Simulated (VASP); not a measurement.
# What spin-orbit coupling changes in Mo2N

Aim: run bands, DOS and a relaxation of Mo2N twice, without and with spin-orbit coupling. All runs use LDA. Left out of this account: 1 further run (self-consistent run: a reference on another mesh). The start is a cell from a database of measured crystal structures.

Method: LDA, no spin polarisation; plane waves and PAW (Mo_sv, N), in the first sound run; inputs show where later runs differ, in VASP 6.6.1.

## (1) The starting structure

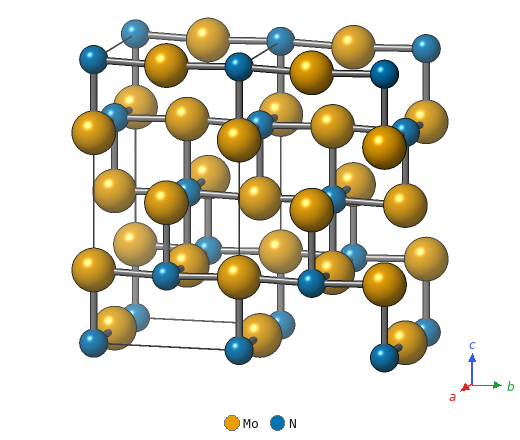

Start, viewed slightly off an axis; molybdenum orange, nitrogen blue. 1×2×1 cells are drawn. This picture shows the conventional cell, with its axes. Some periodic images of atoms are drawn too.

## (2) Bands along the symmetry lines (LDA)

The mesh alone shows little of the dispersion and can miss band extrema, so KPOINTS_OPT adds a path through the symmetry points after the self-consistent cycle. LDA, the lowest rung, knows the local density alone.

Input file INCAR:

```
SYSTEM = Mo2N
PREC = Accurate
ENCUT = 520
EDIFF = 1E-06
NELM = 100
ISMEAR = -1
SIGMA = 0.05
LREAL = .FALSE.
ALGO = Normal
GGA = CA
NBANDS = 50
LASPH = .TRUE.
LORBIT = 11
LWAVE = .FALSE.
LCHARG = .FALSE.
KPAR = 4
```

Input file POSCAR:

```
Mo2N
1.0
   -2.1000000000      2.1000000000      4.0000000000
    2.1000000000     -2.1000000000      4.0000000000
    2.1000000000      2.1000000000     -4.0000000000
Mo N
4 2
Direct
    0.2580000000      0.2580000000      0.0000000000
    0.0080000000      0.5080000000      0.5000000000
    0.4920000000      0.9920000000      0.5000000000
    0.7420000000      0.7420000000      0.0000000000
    0.0000000000      0.0000000000      0.0000000000
    0.7500000000      0.2500000000      0.5000000000
```

Input file KPOINTS:

```
Automatic mesh
0
Gamma
9 9 9
0 0 0
```

Input file KPOINTS_OPT:

```
Line mode
16
Line-mode
Reciprocal
  0.00000000   0.00000000   0.00000000 GAMMA
  0.00000000   0.00000000   0.50000000 X

  0.00000000   0.00000000   0.50000000 X
 -0.13781250   0.13781250   0.50000000 Y

 -0.13781250   0.13781250   0.50000000 Y
 -0.31890625   0.31890625   0.31890625 S

 -0.31890625   0.31890625   0.31890625 S
  0.00000000   0.00000000   0.00000000 GAMMA

  0.00000000   0.00000000   0.00000000 GAMMA
  0.50000000   0.50000000  -0.50000000 Z

  0.50000000   0.50000000  -0.50000000 Z
  0.31890625   0.68109375  -0.31890625 S1

  0.31890625   0.68109375  -0.31890625 S1
  0.00000000   0.50000000   0.00000000 N

  0.00000000   0.50000000   0.00000000 N
  0.25000000   0.25000000   0.25000000 P

  0.25000000   0.25000000   0.25000000 P
  0.50000000   0.50000000  -0.13781250 Y1

  0.50000000   0.50000000  -0.13781250 Y1
  0.50000000   0.50000000  -0.50000000 Z

  0.00000000   0.00000000   0.50000000 X
  0.25000000   0.25000000   0.25000000 P
```

Potentials, in the order of the species: Mo_sv and N (LDA family, release 64).

Run with:

```bash
mpirun -np 4 vasp_std
```

Log:

```text
[banner, memory and clock lines left out]
running    4 mpi-ranks, on    1 nodes
 distrk:  each k-point on    1 cores,    4 groups
 distr:  one band on    1 cores,    1 groups

 POSCAR found type information on POSCAR MoN
 POSCAR found :  2 types and       6 ions
 LDA part: xc-table for (Slater(with rela. corr.)+CA(PZ))
 , standard interpolation
 POSCAR, INCAR and KPOINTS ok, starting setup
 FFT: planning ... GRIDC
 FFT: planning ... GRID_SOFT
 FFT: planning ... GRID
 WAVECAR not read
 entering main loop
       N       E                     dE             d eps       ncg     rms          rms(c)
DAV:   1     0.803420912831E+03    0.80342E+03   -0.38438E+04  7500   0.141E+03
DAV:   2    -0.446961593094E+02   -0.84812E+03   -0.81396E+03  8204   0.471E+02
DAV:   3    -0.768333387561E+02   -0.32137E+02   -0.31365E+02  8344   0.965E+01
DAV:   4    -0.771008101447E+02   -0.26747E+00   -0.26693E+00  8166   0.872E+00
DAV:   5    -0.771023374431E+02   -0.15273E-02   -0.15272E-02  8286   0.682E-01    0.520E+01
DAV:   6    -0.701527350512E+02    0.69496E+01   -0.20292E+01  8322   0.277E+01    0.104E+01
DAV:   7    -0.695909108336E+02    0.56182E+00   -0.18068E+00  8264   0.828E+00    0.116E+01
DAV:   8    -0.694880648044E+02    0.10285E+00   -0.59309E-01  7904   0.390E+00    0.107E+00
DAV:   9    -0.694720272744E+02    0.16038E-01   -0.60258E-02  7998   0.134E+00    0.123E+00
DAV:  10    -0.694709332703E+02    0.10940E-02   -0.34586E-03  7976   0.350E-01    0.106E-01
DAV:  11    -0.694708849640E+02    0.48306E-04   -0.12502E-04  7986   0.704E-02    0.676E-02
DAV:  12    -0.694708858683E+02   -0.90428E-06   -0.11109E-05  8106   0.245E-02    0.807E-03
DAV:  13    -0.694708856581E+02    0.21018E-06   -0.74258E-07  4488   0.636E-03
   1 F= -.69470886E+02 E0= -.69454191E+02  d E =-.333892E-01
 Start KPOINTS_OPT (optional k-point list driver)
k-point batch [1-75\176]
       N       E                     dE             ncg
DAV:   1     0.153334185970E+05   -0.96103E+05     7500
DAV:   2    -0.479879330066E+05   -0.63321E+05     8128
DAV:   3    -0.501905970790E+05   -0.22027E+04     8412
DAV:   4    -0.502098267049E+05   -0.19230E+02     8080
DAV:   5    -0.502099452322E+05   -0.11853E+00     8362
DAV:   6    -0.502099469778E+05   -0.17455E-02     8126
DAV:   7    -0.502099470150E+05   -0.37235E-04     6718
DAV:   8    -0.502099470159E+05   -0.92133E-06     5308
[...]
k-point batch [151-176\176]
       N       E                     dE             ncg
DAV:   1     0.106646564160E+06   -0.46903E+05     2600
DAV:   2     0.845448653742E+05   -0.22102E+05     2794
DAV:   3     0.837925719483E+05   -0.75229E+03     2968
DAV:   4     0.837859136355E+05   -0.66583E+01     2744
DAV:   5     0.837858753248E+05   -0.38311E-01     2834
DAV:   6     0.837858747686E+05   -0.55624E-03     2766
DAV:   7     0.837858747565E+05   -0.12132E-04     2220
DAV:   8     0.837858747562E+05   -0.30996E-06     1726
```

Wall time 2.8 min (4 MPI ranks of Intel Xeon Platinum 8175M at 2.50GHz (Skylake/Cascade Lake), shared host); peak memory 1.8 GiB.

Lines that name or quote the potential files are left out of all logs, and their timing lines are given in words.

OUTCAR, selected parts (step 2):

```text
ion  position               nearest neighbor table
   1  0.258  0.258  0.000-   5 2.06   6 2.10   6 2.10   3 2.81   3 2.81   2 2.90   2 2.90   2 2.90
                             2 2.90   4 2.97   4 2.97   4 2.97   4 2.97   3 2.99   3 2.99
   2  0.008  0.508  0.500-   6 2.06   5 2.10   5 2.10   4 2.81   4 2.81   1 2.90   1 2.90   1 2.90
                             1 2.90   3 2.97   3 2.97   3 2.97   3 2.97   4 2.99   4 2.99
   3  0.492  0.992  0.500-   6 2.06   5 2.10   5 2.10   1 2.81   1 2.81   4 2.90   4 2.90   4 2.90
                             4 2.90   2 2.97   2 2.97   2 2.97   2 2.97   1 2.99   1 2.99
   4  0.742  0.742  0.000-   5 2.06   6 2.10   6 2.10   2 2.81   2 2.81   3 2.90   3 2.90   3 2.90
                             3 2.90   1 2.97   1 2.97   1 2.97   1 2.97   2 2.99   2 2.99
   5  0.000  0.000  0.000-   1 2.06   4 2.06   3 2.10   2 2.10   2 2.10   3 2.10
   6  0.750  0.250  0.500-   2 2.06   3 2.06   1 2.10   4 2.10   1 2.10   4 2.10

  LATTYP: Found a body centered tetragonal cell.
 ALAT       =     4.2000000000
 C/A-ratio  =     1.9047619048

 Subroutine GETGRP returns: Found 16 space group operations
 (whereof  8 operations were pure point group operations)

The static configuration has the point symmetry D_2d.
 The point group associated with its full space group is D_4h.

 Found     75 irreducible k-points:

   k-points           NKPTS =     75   k-points in BZ     NKDIM =     75   number of bands    NBANDS=     50

   dimension x,y,z NGX =    40 NGY =   40 NGZ =   40
   dimension x,y,z NGXF=    80 NGYF=   80 NGZF=   80

   ENCUT  =  520.0 eV  38.22 Ry    6.18 a.u.   9.26  9.26  9.26*2*pi/ulx,y,z

   NELECT =      66.0000    total number of electrons

 k-points in reciprocal lattice and weights: Automatic mesh
   0.00000000  0.00000000  0.00000000       0.001
   0.11111111  0.00000000 -0.00000000       0.011
   0.22222222 -0.00000000  0.00000000       0.011
   0.33333333  0.00000000 -0.00000000       0.011
   0.44444444 -0.00000000  0.00000000       0.011
   0.11111111  0.11111111 -0.00000000       0.011
   0.22222222  0.11111111  0.00000000       0.022
   0.33333333  0.11111111 -0.00000000       0.022
   0.44444444  0.11111111 -0.00000000       0.022
[...]
-0.44444444  0.44444444  0.44444444       0.005
  -0.44444444 -0.44444444  0.44444444       0.003

 average (electrostatic) potential at core
       1 -69.1107       2 -69.1107       3 -69.1107       4 -69.1107       5 -57.1923
       6 -57.1923

 E-fermi :  13.1669

 k-point     1 :       0.0000    0.0000    0.0000
  band No.  band energies     occupation
    ...
     31      12.3033      2.00000
     32      12.3033      2.00000
     33      12.5022      2.00000
     34      12.5022      2.00000
     35      12.8623      1.99549
     36      13.4096      0.01549
     37      14.9418      0.00000
     38      15.3907      0.00000
     39      15.7832      0.00000
     40      15.8690      0.00000
    ...

 k-point     2 :       0.1111    0.0000   -0.0000
  band No.  band energies     occupation
    ...
     30      11.4344      2.00000
     31      11.6144      2.00000
     32      12.1798      2.00000
     33      12.4851      2.00000
     34      12.9600      1.96862
     35      13.2253      0.47458
     36      13.7946      0.00001
     37      14.7214      0.00000
     38      15.2868      0.00000
     39      15.6088      0.00000
    ...

 k-point     3 :       0.2222   -0.0000    0.0000
  band No.  band energies     occupation
    ...
     29      10.8192      2.00000
     30      11.3354      2.00000
     31      11.5577      2.00000
     32      12.2949      2.00000
     33      12.4819      2.00000
     34      13.3007      0.12884
     35      13.5406      0.00114
     36      13.8661      0.00000
     37      14.4017      0.00000
     38      15.1421      0.00000
    ...

  Total       -1.3373280     -1.3373280     -1.2075633      0.0000000      0.0000000      0.0000000
  in kB      -30.3661655    -30.3661655    -27.4196515      0.0000000      0.0000000      0.0000000
  external PRESSURE =     -29.3839942 kB  Pullay stress =       0.0000000 kB

  energy-cutoff  :      520.00
  volume of cell :       70.56
      direct lattice vectors                 reciprocal lattice vectors
    -2.100000000  2.100000000  4.000000000     0.000000000  0.238095238  0.125000000
     2.100000000 -2.100000000  4.000000000     0.238095238  0.000000000  0.125000000
     2.100000000  2.100000000 -4.000000000     0.238095238  0.238095238  0.000000000

 POSITION                                       TOTAL-FORCE (eV/Angst)
 -----------------------------------------------------------------------------------
      0.00000      0.00000      2.06400        -0.000000      0.000000      0.168206
      2.10000      0.00000      0.06400         0.000000     -0.000000      0.168206
      2.10000      0.00000      3.93600         0.000000     -0.000000     -0.168206
      0.00000      0.00000      5.93600        -0.000000      0.000000     -0.168206
      0.00000      0.00000      0.00000         0.000000      0.000000      0.000000
     -0.00000      2.10000      2.00000         0.000000      0.000000      0.000000
 -----------------------------------------------------------------------------------
    total drift:                               -0.000000     -0.000000      0.000000

  FREE ENERGIE OF THE ION-ELECTRON SYSTEM (eV)
  ---------------------------------------------------
  free  energy   TOTEN  =       -69.4708856581 eV

  energy  without entropy=      -69.4374964860  energy(sigma->0) =      -69.45419107

 total charge
# of ion       s       p       d       tot
------------------------------------------
    1        2.318   6.227   4.012  12.557
    2        2.318   6.227   4.012  12.557
    3        2.318   6.227   4.012  12.557
    4        2.318   6.227   4.012  12.557
    5        1.234   2.528   0.000   3.761
    6        1.234   2.528   0.000   3.761
--------------------------------------------------
tot         11.741  29.962  16.047  57.750

[... 3 further parts left out ...]
```

This run has no spin polarisation, although Mo can carry a moment. Spin-orbit coupling is off here; it would split degenerate levels. At this level the cell is under a tension of 2.9 GPa, so at these settings it is away from equilibrium.

This step gave:

* SCF cycles: 13
* electrons: 66
* bands: 50
* irreducible k-points: 75
* symmetry operations: 16
* free energy (TOTEN): -69.4709 eV
* energy at zero smearing: -69.4542 eV
* Fermi energy: 13.17 eV
* pressure: -2.938 GPa
* metallic: yes

The electronic bands at the labelled points (eV, zero at the Fermi level; # counts the bands kept):

```csv
point,#11,#12,#13,#14,#15,#16,#17,#18
Γ,-2.19,-1.61,-0.86,-0.86,-0.66,-0.66,-0.30,0.24
X,-2.00,-2.00,-1.57,-1.57,0.09,0.09,1.51,1.51
Y,-2.42,-2.42,-1.67,-1.67,0.45,0.45,1.14,1.14
S,-2.68,-1.94,-1.17,-1.09,-0.27,-0.13,0.85,1.19
Γ,-2.19,-1.61,-0.86,-0.86,-0.66,-0.66,-0.30,0.24
Z,-3.80,-3.80,0.17,0.17,0.20,0.20,0.63,0.63
S1,-2.68,-1.94,-1.17,-1.09,-0.27,-0.13,0.85,1.19
N,-2.44,-2.09,-1.79,-0.76,-0.41,-0.18,0.34,1.21
P,-1.56,-1.56,-1.27,-1.27,0.77,0.77,1.13,1.13
Y1,-2.42,-2.42,-1.67,-1.67,0.45,0.45,1.14,1.14
Z,-3.80,-3.80,0.17,0.17,0.20,0.20,0.63,0.63
jump to X,-2.00,-2.00,-1.57,-1.57,0.09,0.09,1.51,1.51
P,-1.56,-1.56,-1.27,-1.27,0.77,0.77,1.13,1.13
```

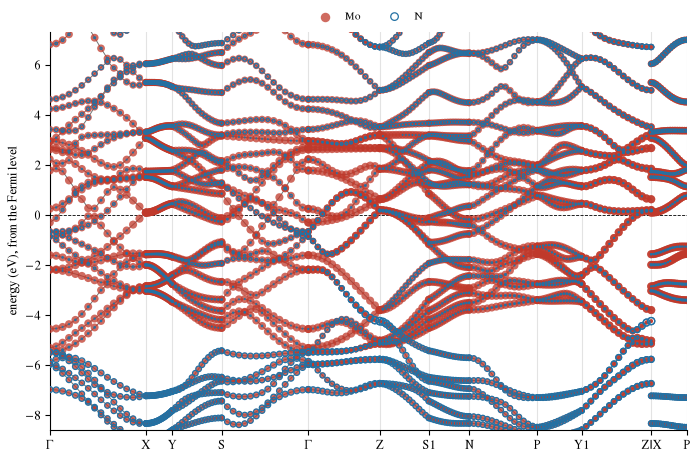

Electronic bands along the path; dots are coloured as in the legend, and their area grows with the weight.

Force by atom:

| atom | x (eV/Å) | y (eV/Å) | z (eV/Å) | size |
| --- | --- | --- | --- | --- |
| Mo1 | 0.000 | 0.000 | 0.168 | 0.168 |
| Mo2 | 0.000 | 0.000 | 0.168 | 0.168 |
| Mo3 | 0.000 | 0.000 | -0.168 | 0.168 |
| Mo4 | 0.000 | 0.000 | -0.168 | 0.168 |
| N5 | 0.000 | 0.000 | 0.000 | 0.000 |
| N6 | 0.000 | 0.000 | 0.000 | 0.000 |

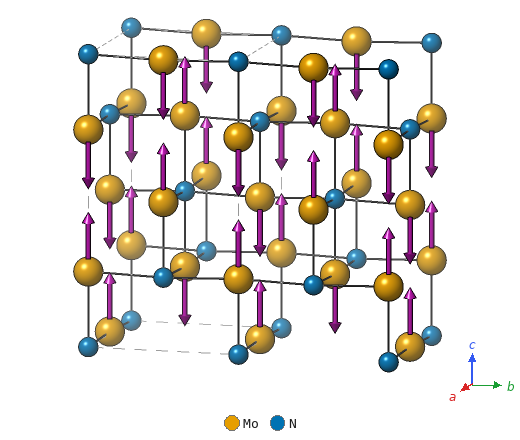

Force as arrows, the longest 0.168 eV/Å. 1×2×1 conventional cells are drawn. Some periodic images of atoms are drawn too.

There is no gap at this level.

(Continued in part 2 of 4.)

[Lines on the potential files, build, host, timing and source positions are cut from VASP's logs without a mark.]

[Logs are printed without paths, hosts, clocks, repeated set-up lines and the standing remarks that a program may print on its own settings, such as how far it seeks lower states.]

[Hosts, paths, dates, database ids (printed as entryN), source tags and the programs' standing remarks are cut or masked in the printed files.]

[A measured line is paired with the nearest computed mode of its activity, which favours agreement.]

[In band tables of VASP the shares of atoms and orbitals are scaled to a sum of 1 inside the atoms' spheres.]
